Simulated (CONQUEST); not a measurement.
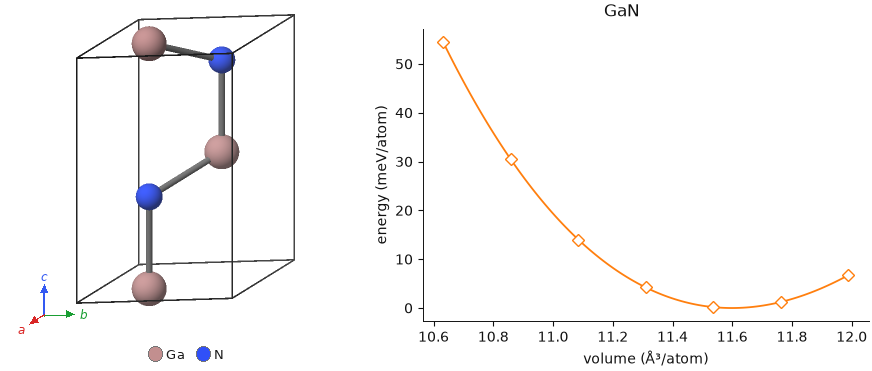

The plot gives the computed energy against volume for GaN, space group P6_3mc (No. 186). The conventional cell is drawn beside the plot.

Structure:
```xyz
8
Lattice="3.1800 0.0000 0.0000 0.0000 5.1660 0.0000 0.0000 0.0000 5.5079" Properties=species:S:1:pos:R:3 pbc="T T T"
Ga    0.0000    2.5830    1.8360
Ga    1.5900    2.5830    4.5899
Ga    0.0000    0.0000    3.6719
Ga    1.5900    0.0000    0.9180
N     0.0000    4.5203    1.8360
N     1.5900    4.5203    4.5899
N     0.0000    1.9373    3.6719
N     1.5900    1.9373    0.9180
```

Calculation (CONQUEST 1.3): DFT in numerical atomic orbitals with pseudopotentials, no spin polarisation; energies at scaled volumes of the given cell, shape and fractions fixed, counted from the fit's minimum, third-order Birch-Murnaghan fit. Level: PBEsol.

k mesh 6×4×4; occupations Fermi–Dirac; smearing width 0.05 eV; potentials PseudoDojo NC PBEsol; program settings basis DZP, grid points 36,60,60.

This calculation gives: equilibrium volume 11.60 Å³/atom and bulk modulus 178 GPa.

Now N is replaced by P on all its sites, which gives GaP in the same structure. The second calculation uses k mesh 7×4×4. How do these quantities change?

The equilibrium volume rises from 11.60 to 20.34 Å³/atom (+75 %) and the bulk modulus falls from 178 to 85 GPa (−52 %).

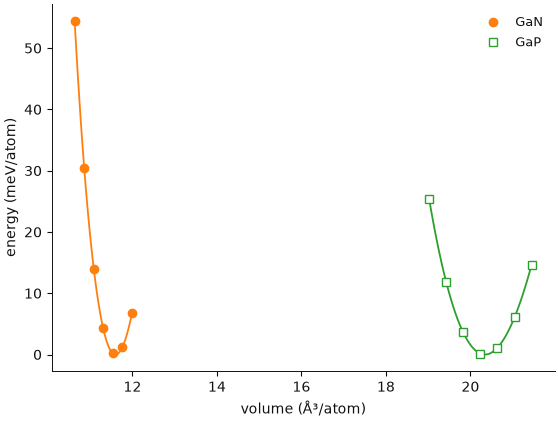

The two results together.

For both, limits of the calculation: shape and atomic fractions are frozen while scaling, which makes layered, chain and framework solids too stiff.

V0 and the bulk modulus come from third-order Birch–Murnaghan fits.

Cost: of two timed runs behind this (PBEsol equation of state), the shorter took 17 min of wall time and the longer 30 min, on one thread of AMD EPYC 7R43 (Zen 3) or Intel Xeon Platinum 8259CL (Skylake/Cascade Lake). The hosts were shared with other jobs, which can slow a run.
